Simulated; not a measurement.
# Magnons of RbVF₃

RbVF₃ (space group Pm3̄m, No. 221), a = 4.182 Å. Magnons computed with PBEsol with a Hubbard term (U − J = 3.2 eV on V, a chosen value on which the result depends), from exchange couplings between the atomic moments.

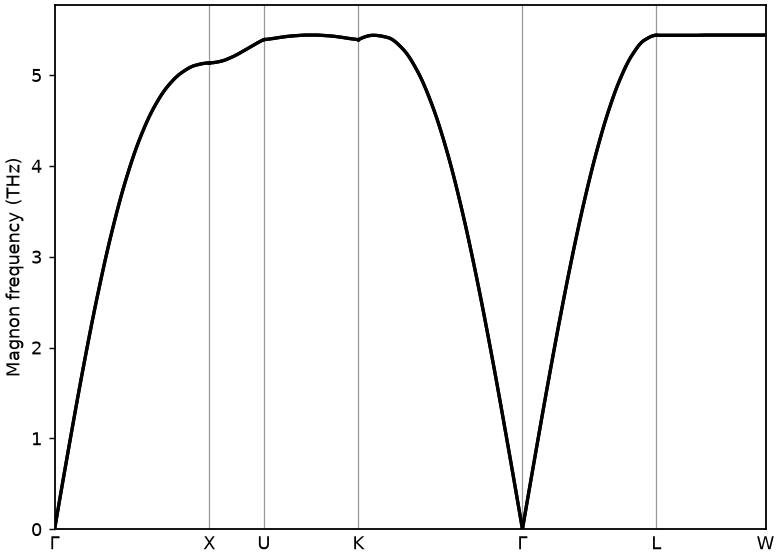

The order computed is antiferromagnetic, with moments of 2.25 μB on V. Of the magnetic orders that were compared for this material it has the lowest energy; the real crystal may still order differently. Two branches, one for each magnetic atom of the cell and coinciding, reach up to 5.44 THz, at L and W. From Γ towards X the energy starts out roughly in proportion to the wavevector, as it should in an antiferromagnet. The path runs in the Brillouin zone of the magnetic cell, which is smaller than that of the crystal. The calculation knows no magnetic anisotropy, which would open a small gap at Γ.

The run (SCF, exchange couplings and bands, from a saved state, PBEsol+U, spin-polarised, RbVF3, 10 atoms, k-mesh 4×8×8, cutoff 420 eV) took 3.7 min on 4 threads of Arm Neoverse V2, shared host. The earlier runs whose files it reads are not counted.
